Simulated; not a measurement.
**SiH+ (triplet): correlated methods under varied settings at distance Si1–H2 = 5.347 Å**

What do other methods and options give for SiH+ (triplet) at this geometry, and how long do they take?

Computed with an electronic-structure code, Gaussian basis. Level: the settings change from run to run.

17 further runs of the same task are left out: 2 for a known fault of the program, 12 that didn't finish, 3 set aside as unsound or not needed.

## (1) The geometry

The geometry derives from a PBE0/def2-TZVP stationary point (not a proven minimum). One bond is set to the value named and the two fragments are kept rigid.

2 atoms, charge 1, spin multiplicity 3.

Atoms are counted from 1 here; the program's logs count them from 0.

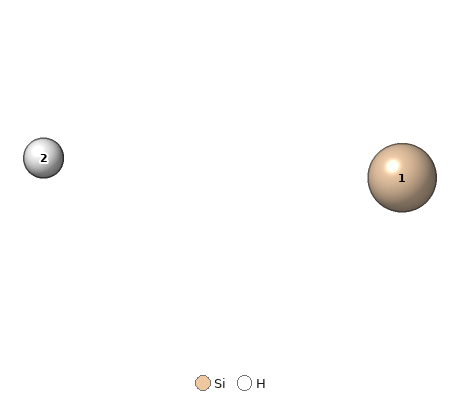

The geometry (silicon light orange, hydrogen white); atoms are numbered from 1 in the order of the file.

## (2) CASCI(2,3)/6-31G

in.yaml reads:

```yaml
crystal:
  periodic: [false, false, false]
  atoms:
    - {symbol: Si, position_ang: [0.000000, 0.000000, 0.000000]}
    - {symbol: H, position_ang: [0.000000, 0.000000, 5.347000]}
basis:
  gaussian: {orbitals: 6-31G}
total_charge: 1
magnetization: {spin_polarized: false, initial_magnetization: 2}
correlation: {active_space: {window: {electrons: 2, orbitals: 3}, fixed_orbitals: true}}
accuracy: high
```

Launch:

```
$ dft run in.yaml --threads 1 --pin off --events-out ev --progress --plain --max-ram 2393MiB
```

What it wrote:

```text
Functional definition: HF
  name "HF"
  cite "Fock, Z. Phys. 61, 126 (1930) doi:10.1007/BF01340294"
  parent pbe
  exchange = exact_x
  correlation = 0
271 factors; integrals over basis functions are off by at most 3.1e-9 eV
mean field evaluation 1: about -7865.0250 eV, gradient 5.0e0 eV
mean field evaluation 2: about -7865.0260 eV, gradient 5.1e0 eV
mean field evaluation 4: about -7865.3235 eV, gradient 8.3e-2 eV
mean field evaluation 8: about -7865.3230 eV, gradient 5.2e-9 eV
mean field evaluation 16: about -7865.3230 eV, gradient 3.3e-3 eV
mean field evaluation 32: about -7865.3234 eV, gradient 1.1e-3 eV
mean field evaluation 64: about -7865.3234 eV, gradient 7.6e-7 eV
mean field evaluation 96: about -7865.3234 eV, gradient 2.8e-4 eV
mean field -7865.32336387 eV, -289.0453023145 hartree, gradient 8.5e-9 eV, S^2 2.000000; 9 other end points of the search recorded, 0 dependent functions left out
reference -7865.32336387 eV, -289.0453023145 hartree; 8, 6 occupied and 7, 9 virtual orbitals, 271 factors
state -7865.32336387 eV, -289.0453023145 hartree
Total energy: -7865.32336387 eV, -289.0453023145 hartree
```

It took 0.33 s on 1 thread of Intel Xeon Platinum 8259CL at 2.50GHz, shared host.

From the report: 2 determinants; active occupations 1.00, 1.00, 0.00. With so small a space the active step adds no correlation: the energy is the mean field's.

## (3) FCI/STO-3G

in.yaml reads:

```yaml
crystal:
  periodic: [false, false, false]
  atoms:
    - {symbol: Si, position_ang: [0.000000, 0.000000, 0.000000]}
    - {symbol: H, position_ang: [0.000000, 0.000000, 5.347000]}
basis:
  gaussian: {orbitals: STO-3G}
total_charge: 1
magnetization: {spin_polarized: false, initial_magnetization: 2}
correlation: {method: fci, electrons: outside_noble_gas}
```

Launched as before.

What it wrote:

```text
Functional definition: HF
  name "HF"
  cite "Fock, Z. Phys. 61, 126 (1930) doi:10.1007/BF01340294"
  parent pbe
  exchange = exact_x
  correlation = 0
136 factors; integrals over basis functions are off by at most 1.9e-8 eV
mean field evaluation 1: about -7776.9120 eV, gradient 4.9e-1 eV
mean field evaluation 2: about -7776.9120 eV, gradient 4.9e-1 eV
mean field evaluation 4: about -7776.9125 eV, gradient 2.5e-5 eV
mean field evaluation 8: about -7776.9125 eV, gradient 1.4e-8 eV
mean field evaluation 16: about -7776.9125 eV, gradient 3.2e-3 eV
mean field evaluation 32: about -7776.9125 eV, gradient 2.9e-5 eV
mean field evaluation 64: about -7776.9125 eV, gradient 6.4e-4 eV
mean field evaluation 96: about -7776.9125 eV, gradient 1.5e-5 eV
mean field -7776.91254416 eV, -285.7962646173 hartree, gradient 2.6e-11 eV, S^2 2.000000; 9 other end points of the search recorded, 0 dependent functions left out
determinant -7776.91254416 eV, -285.7962646173 hartree, with singles and doubles -7777.64295750 eV, -285.8231068122 hartree
determinant -7776.91253979 eV, -285.7962644565 hartree, with singles and doubles -7777.64295826 eV, -285.8231068403 hartree
determinant -7776.91254416 eV, -285.7962646173 hartree, with singles and doubles -7777.64296005 eV, -285.8231069060 hartree
determinant -7776.91253979 eV, -285.7962644565 hartree, with singles and doubles -7777.64295788 eV, -285.8231068262 hartree
5 core orbitals not correlated: weight in the atoms' cores, before any rotation towards them, 1.000 or more for the frozen orbitals, at most 0.000 for the correlated occupied ones
reference -7776.91254416 eV, -285.7962646173 hartree; 3, 1 occupied and 2, 4 virtual orbitals, 136 factors
state -7777.64296182 eV, -285.8231069712 hartree
Total energy: -7777.64296182 eV, -285.8231069712 hartree
```

Run time: 0.27 s. Hardware: 1 thread of Intel Xeon Platinum 8259CL at 2.50GHz, shared host.

From the report: 24 determinants, symmetry B1.

## (4) CASCI(4,4)/def2-SVP

in.yaml reads:

```yaml
crystal:
  periodic: [false, false, false]
  atoms:
    - {symbol: Si, position_ang: [0.000000, 0.000000, 0.000000]}
    - {symbol: H, position_ang: [0.000000, 0.000000, 5.347000]}
basis:
  gaussian: {orbitals: def2-SVP, fitting: {mean_field: def2-universal-jkfit}}
total_charge: 1
magnetization: {spin_polarized: false, initial_magnetization: 2}
correlation: {active_space: {window: {electrons: 4, orbitals: 4}, fixed_orbitals: true, states: [{multiplicity: 3, weights: [1, 0.5, 1]}, {multiplicity: 5, weights: [1]}]}}
accuracy: high
```

Launched as before.

What it wrote:

```text
Functional definition: HF
  name "HF"
  cite "Fock, Z. Phys. 61, 126 (1930) doi:10.1007/BF01340294"
  parent pbe
  exchange = exact_x
  correlation = 0
146 factors; integrals over basis functions are off by at most 7.0e-1 eV
mean field evaluation 1: about -7862.8893 eV, gradient 5.2e0 eV
mean field evaluation 2: about -7863.1944 eV, gradient 1.1e0 eV
mean field evaluation 4: about -7863.2055 eV, gradient 4.2e-5 eV
mean field evaluation 8: about -7863.2056 eV, gradient 1.7e-3 eV
mean field evaluation 16: about -7863.2060 eV, gradient 7.9e-9 eV
mean field evaluation 32: about -7863.2055 eV, gradient 6.8e-5 eV
mean field -7863.20600780 eV, -288.9674909142 hartree, gradient 7.8e-9 eV, S^2 2.000000; 9 other end points of the search recorded, 0 dependent functions left out
reference -7863.20600780 eV, -288.9674909142 hartree; 8, 6 occupied and 15, 17 virtual orbitals, 146 factors
state -7863.45308040 eV, -288.9765706649 hartree
state -7863.28885999 eV, -288.9705356761 hartree
state -7858.87507237 eV, -288.8083319729 hartree
state -7858.87504657 eV, -288.8083310246 hartree
Total energy: -7860.81360838 eV, -288.8795718573 hartree
```

Wall time 0.39 s (1 thread of Intel Xeon Platinum 8259CL at 2.50GHz, shared host).

From the report: 8 determinants; active occupations (of the averaged states) 1.42, 1.00, 0.86, 0.72.

## (5) CASCI(2,4)/def2-SVP

in.yaml reads:

```yaml
crystal:
  periodic: [false, false, false]
  atoms:
    - {symbol: Si, position_ang: [0.000000, 0.000000, 0.000000]}
    - {symbol: H, position_ang: [0.000000, 0.000000, 5.347000]}
basis:
  gaussian: {orbitals: def2-SVP}
total_charge: 1
magnetization: {spin_polarized: false, initial_magnetization: 2}
correlation: {active_space: {window: {electrons: 2, orbitals: 4}, fixed_orbitals: true}}
output: {forces: true}
```

The command is unchanged.

What it wrote:

```text
Functional definition: HF
  name "HF"
  cite "Fock, Z. Phys. 61, 126 (1930) doi:10.1007/BF01340294"
  parent pbe
  exchange = exact_x
  correlation = 0
217 factors; integrals over basis functions are off by at most 1.3e-4 eV
mean field evaluation 1: about -7862.8889 eV, gradient 5.2e0 eV
mean field evaluation 2: about -7862.8890 eV, gradient 5.2e0 eV
mean field evaluation 4: about -7863.2054 eV, gradient 7.6e-2 eV
mean field evaluation 8: about -7863.2054 eV, gradient 1.4e-6 eV
mean field evaluation 16: about -7863.2056 eV, gradient 1.7e-2 eV
mean field evaluation 32: about -7862.8889 eV, gradient 5.2e0 eV
mean field evaluation 64: about -7863.2058 eV, gradient 8.6e-4 eV
mean field -7863.20582398 eV, -288.9674841588 hartree, gradient 3.0e-10 eV, S^2 2.000000; 9 other end points of the search recorded, 0 dependent functions left out
reference -7863.20582398 eV, -288.9674841588 hartree; 8, 6 occupied and 15, 17 virtual orbitals, 217 factors
state -7863.20582398 eV, -288.9674841588 hartree
the calculation of the forces begins
Total energy: -7863.20582398 eV, -288.9674841588 hartree
Atom 0 at     0.000000     0.000000     0.000000 Å, force     0.000000     0.000000     0.001418 eV/Å
Atom 1 at     0.000000     0.000000     5.347000 Å, force    -0.000000     0.000000    -0.001418 eV/Å
Dipole moment:     0.000000     0.000000    -0.353156 e Å
```

Wall time 0.36 s (1 thread of Intel Xeon Platinum 8259CL at 2.50GHz, shared host).

From the report: 4 determinants; active occupations 1.00, 1.00, 0.00, 0.00. With so small a space the active step adds no correlation: the energy is the mean field's.

## (6) CCSD(T)/aug-cc-pVDZ

in.yaml reads:

```yaml
crystal:
  periodic: [false, false, false]
  atoms:
    - {symbol: Si, position_ang: [0.000000, 0.000000, 0.000000]}
    - {symbol: H, position_ang: [0.000000, 0.000000, 5.347000]}
basis:
  gaussian: {orbitals: aug-cc-pVDZ}
total_charge: 1
magnetization: {spin_polarized: false, initial_magnetization: 2}
hamiltonian: {xc: {name: PBE0}}
correlation: {method: ccsd_t, electrons: valence, diis_vectors: 12}
scf: {lower_state_search: full}
```

Launched as before.

What it wrote:

```text
Functional definition: PBE0
  name "PBE0"
  cite "Adamo & Barone, J. Chem. Phys. 110, 6158 (1999) doi:10.1063/1.478522"
  cite "Perdew, Burke & Ernzerhof, Phys. Rev. Lett. 77, 3865 (1996) doi:10.1103/PhysRevLett.77.3865"
  parent pbe
  parameter a = 0.25
  parameter kappa = 0.804
  parameter beta = 0.06672455060314922
  exchange = (1 - a)*pbe_x(kappa = kappa, mu = beta*pi^2/3) + a*exact_x
  correlation = pbe_c(beta = beta)
363 factors; integrals over basis functions are off by at most 5.3e-4 eV
mean field evaluation 1: about -7870.1888 eV, gradient 9.9e0 eV
mean field evaluation 2: about -7870.1887 eV, gradient 9.9e0 eV
mean field evaluation 4: about -7875.9591 eV, gradient 5.4e0 eV
mean field evaluation 8: about -7875.9591 eV, gradient 5.4e0 eV
mean field evaluation 16: about -7876.1996 eV, gradient 1.3e-6 eV
mean field evaluation 32: about -7876.2038 eV, gradient 2.6e-3 eV
mean field evaluation 64: about -7876.2038 eV, gradient 3.9e-4 eV
mean field evaluation 96: about -7876.2034 eV, gradient 9.7e-2 eV
mean field evaluation 128: about -7847.8461 eV, gradient 2.0e1 eV
mean field evaluation 160: about -7876.1996 eV, gradient 6.0e-5 eV
mean field evaluation 192: about -7876.1996 eV, gradient 1.5e-4 eV
mean field evaluation 224: about -7876.1996 eV, gradient 5.0e-2 eV
mean field evaluation 256: about -7876.2038 eV, gradient 7.4e-3 eV
mean field evaluation 288: about -7876.2034 eV, gradient 3.4e-2 eV
mean field -7876.20379133 eV, -289.4451506487 hartree, gradient 1.1e-10 eV, S^2 2.000000; 14 other end points of the search recorded, 0 dependent functions left out
mean field evaluation 320: about -7865.9765 eV, gradient 3.2e-4 eV
mean field evaluation 352: about -7865.8617 eV, gradient 2.9e0 eV
5 core orbitals not correlated: weight in the atoms' cores, before any rotation towards them, 1.000 or more for the frozen orbitals, at most 0.000 for the correlated occupied ones
reference -7865.76355666 eV, -289.0614791014 hartree; 3, 1 occupied and 28, 30 virtual orbitals, 363 factors
second order -1.01672827 eV of doubles, -0.12154297 eV of singles
cycle   1  -1.46689489 eV  change   -3.3e-1 eV  update   5.8e-2
cycle   2  -1.63035018 eV  change   -1.6e-1 eV  update   2.3e-2
cycle   3  -1.63728527 eV  change   -6.9e-3 eV  update   5.0e-3
cycle   4  -1.64009400 eV  change   -2.8e-3 eV  update   9.3e-4
cycle   5  -1.63965536 eV  change    4.4e-4 eV  update   1.5e-4
cycle   6  -1.63962321 eV  change    3.2e-5 eV  update   3.5e-5
cycle   7  -1.63965876 eV  change   -3.6e-5 eV  update   1.0e-5
cycle   8  -1.63964349 eV  change    1.5e-5 eV  update   2.4e-6
cycle   9  -1.63964774 eV  change   -4.3e-6 eV  update   1.0e-6
perturbative correction -0.02259201 eV, -0.0008302412 hartree
Total energy: -7867.42579642 eV, -289.1225652858 hartree
```

It took 11 s on 1 thread of Intel Xeon Platinum 8259CL at 2.50GHz, shared host.

From the report: correlation -1.6622 eV; T1 0.037; largest double amplitude 0.11. The orbitals are Kohn-Sham ones, so correlation energy and T1 don't compare with those on Hartree-Fock orbitals.

## (7) CCSDT on ROHF/x2c-TZVPPall

in.yaml reads:

```yaml
crystal:
  periodic: [false, false, false]
  atoms:
    - {symbol: Si, position_ang: [0.000000, 0.000000, 0.000000]}
    - {symbol: H, position_ang: [0.000000, 0.000000, 5.347000]}
basis:
  gaussian: {orbitals: x2c-TZVPPall}
total_charge: 1
magnetization: {spin_polarized: false, initial_magnetization: 2}
correlation: {method: ccsdt, electrons: outside_noble_gas}
accuracy: high
output: {forces: true}
```

The command is unchanged.

What it wrote:

```text
Functional definition: HF
  name "HF"
  cite "Fock, Z. Phys. 61, 126 (1930) doi:10.1007/BF01340294"
  parent pbe
  exchange = exact_x
  correlation = 0
536 factors; integrals over basis functions are off by at most 5.0e-9 eV
mean field evaluation 1: about -7881.9017 eV, gradient 5.6e0 eV
mean field evaluation 2: about -7881.9022 eV, gradient 5.6e0 eV
mean field evaluation 4: about -7882.2977 eV, gradient 1.8e-1 eV
mean field evaluation 8: about -7882.2967 eV, gradient 7.2e-9 eV
mean field evaluation 16: about -7882.2967 eV, gradient 3.3e-1 eV
mean field evaluation 32: about -7882.2978 eV, gradient 1.4e-2 eV
mean field evaluation 64: about -7882.2967 eV, gradient 3.4e-7 eV
mean field evaluation 96: about -7882.2976 eV, gradient 9.9e-8 eV
mean field evaluation 128: about -7882.2976 eV, gradient 1.6e-3 eV
mean field evaluation 160: about -7882.2976 eV, gradient 2.3e-3 eV
mean field evaluation 192: about -7882.2975 eV, gradient 1.3e-1 eV
mean field -7882.29763594 eV, -289.6690953074 hartree, gradient 9.4e-9 eV, S^2 2.000000; 10 other end points of the search recorded, 0 dependent functions left out
mean field evaluation 224: about -7882.4292 eV, gradient 9.8e-2 eV
mean field evaluation 256: about -7882.4297 eV, gradient 6.0e-3 eV
mean field evaluation 288: about -7882.4287 eV, gradient 1.5e-3 eV
determinant -7882.29763594 eV, -289.6690953074 hartree, with singles and doubles -7884.05269211 eV, -289.7335924321 hartree
determinant -7882.29668908 eV, -289.6690605113 hartree, with singles and doubles -7884.05186722 eV, -289.7335621181 hartree
determinant -7882.29763594 eV, -289.6690953074 hartree, with singles and doubles -7884.00584335 eV, -289.7318707719 hartree
determinant -7882.29668908 eV, -289.6690605113 hartree, with singles and doubles -7884.00504641 eV, -289.7318414849 hartree
5 core orbitals not correlated: weight in the atoms' cores, before any rotation towards them, 1.000 or more for the frozen orbitals, at most 0.000 for the correlated occupied ones
reference -7882.29763594 eV, -289.6690953074 hartree; 3, 1 occupied and 48, 50 virtual orbitals, 536 factors
second order -1.17534901 eV of doubles, -0.07494010 eV of singles
cycle   1  -1.54712191 eV  change   -3.0e-1 eV  update   5.6e-2
cycle   2  -1.74369853 eV  change   -2.0e-1 eV  update   2.5e-2
cycle   3  -1.75242936 eV  change   -8.7e-3 eV  update   4.0e-3
cycle   4  -1.75534428 eV  change   -2.9e-3 eV  update   7.5e-4
cycle   5  -1.75421825 eV  change    1.1e-3 eV  update   1.9e-4
cycle   6  -1.75430044 eV  change   -8.2e-5 eV  update   4.9e-5
cycle   7  -1.75432269 eV  change   -2.2e-5 eV  update   1.1e-5
cycle   8  -1.75430608 eV  change    1.7e-5 eV  update   3.8e-6
cycle   9  -1.75430698 eV  change   -9.1e-7 eV  update   9.3e-7
cycle  10  -1.75430854 eV  change   -1.6e-6 eV  update   3.0e-7
cycle  11  -1.75430855 eV  change   -1.5e-8 eV  update   9.4e-8
cycle  12  -1.75430855 eV  change    7.0e-9 eV  update   4.9e-8
cycle  13  -1.75430861 eV  change   -6.4e-8 eV  update   3.9e-8
cycle  14  -1.75430850 eV  change    1.1e-7 eV  update   3.9e-8
cycle  15  -1.75430853 eV  change   -3.0e-8 eV  update   2.2e-8
cycle  16  -1.75430853 eV  change  -3.4e-10 eV  update   1.5e-8
cycle  17  -1.75430854 eV  change   -1.0e-8 eV  update   6.2e-9
cycle  18  -1.75430854 eV  change   -5.3e-9 eV  update   2.5e-9
cycle  19  -1.75430854 eV  change   -1.9e-9 eV  update   1.2e-9
cycle  20  -1.75430854 eV  change   1.1e-10 eV  update  6.2e-10
cycle  21  -1.75430854 eV  change   6.4e-10 eV  update  3.2e-10
cycle  22  -1.75430854 eV  change  -9.6e-11 eV  update  1.3e-10
the calculation of the forces begins
Total energy: -7884.05194448 eV, -289.7335649573 hartree
Relativity: scalar
Atom 0 at     0.000000     0.000000     0.000000 Å, force    -0.000000    -0.000000     0.003527 eV/Å
Atom 1 at     0.000000     0.000000     5.347000 Å, force     0.000000     0.000000    -0.003527 eV/Å
Dipole moment:    -0.000000     0.000000    -0.345180 e Å
```

Wall time 59 s (1 thread of Intel Xeon Platinum 8259CL at 2.50GHz, shared host); peak memory 0.57 GiB.

From the report: correlation -1.7543 eV; T1 0.023; largest double amplitude 0.11.

## (8) All runs side by side

| level | correlated | functions | energy (eV) | time |
| --- | --- | --- | --- | --- |
| CASCI(2,3)/6-31G |  | 15 | -7865.3234 | 0.33 s |
| FCI/STO-3G | outside noble gas | 10 | -7777.6430 | 0.27 s |
| CASCI(4,4)/def2-SVP (mean of several states) |  | 23 | -7860.8136 | 0.39 s |
| CASCI(2,4)/def2-SVP |  | 23 | -7863.2058 | 0.36 s |
| CCSD(T)/aug-cc-pVDZ (on PBE0 orbitals) | valence | 36 | -7867.4258 | 11 s |
| CCSDT on ROHF/x2c-TZVPPall | outside noble gas | 56 | -7884.0519 | 59 s |

## (9) Summary of results

| quantity | value |
| --- | --- |
| runs | 6 |
| quickest | FCI/STO-3G, 0.27 s |
| slowest | CCSDT on ROHF/x2c-TZVPPall, 59 s |

Total energies in different bases, with other cores or another treatment of relativity can't be set against each other. CCSDT on ROHF/x2c-TZVPPall took 217 times as long as FCI/STO-3G; the jobs differ in more than the method.
